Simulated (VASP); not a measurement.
C

```yaml
crystal:
  lattice:
    - [2.51163, 0.00000, 0.00000]
    - [-1.25582, 2.17514, 0.00000]
    - [0.00000, 0.00000, 4.18033]
  atoms:
    - { symbol: C, position: [0.33333, 0.66667, 0.06273] }
    - { symbol: C, position: [0.66667, 0.33333, 0.56273] }
    - { symbol: C, position: [0.33333, 0.66667, 0.43727] }
    - { symbol: C, position: [0.66667, 0.33333, 0.93727] }
```

Space group P6₃/mmc.

Method: VASP 6.6.1, Kohn-Sham DFT of a periodic cell, PBE, VASP PAW PBE potentials, recommended.

**What will maps of the valence pseudo-density and electron localisation function show?**

C–C (1.57 Å): ρ at the midpoint is about 1.6 e/Å³; the ELF peaks at about 0.95 between the atoms, as expected for a covalent bond.

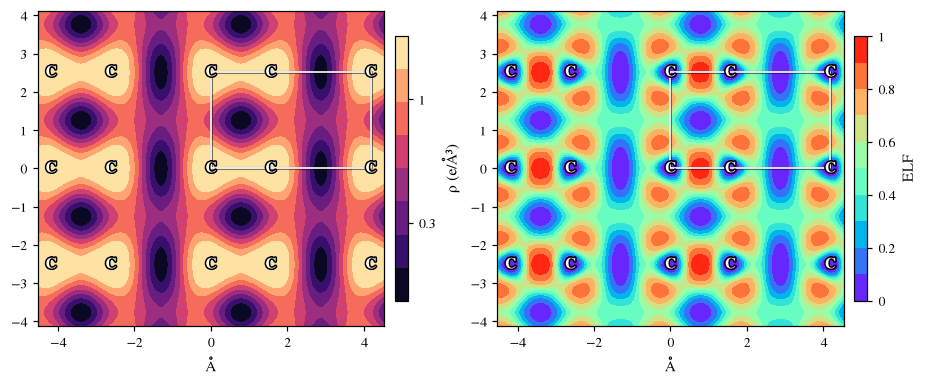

Computed valence pseudo-density and electron localisation function on the (11̄0) plane of the conventional cell, in this order. Atoms just off the plane (C, 0.7 Å away) can leave unmarked features too.

The density is the valence pseudo-density of a PAW calculation; it isn't the true density close to the nuclei.

The PBE single point behind this (4 atoms in its input) took 12 s (wall time) on one MPI rank of Intel Xeon Platinum 8259CL (Skylake/Cascade Lake). Command: `mpirun -np 1 vasp_std > vasp.out`. The host was shared, so the time is rough.
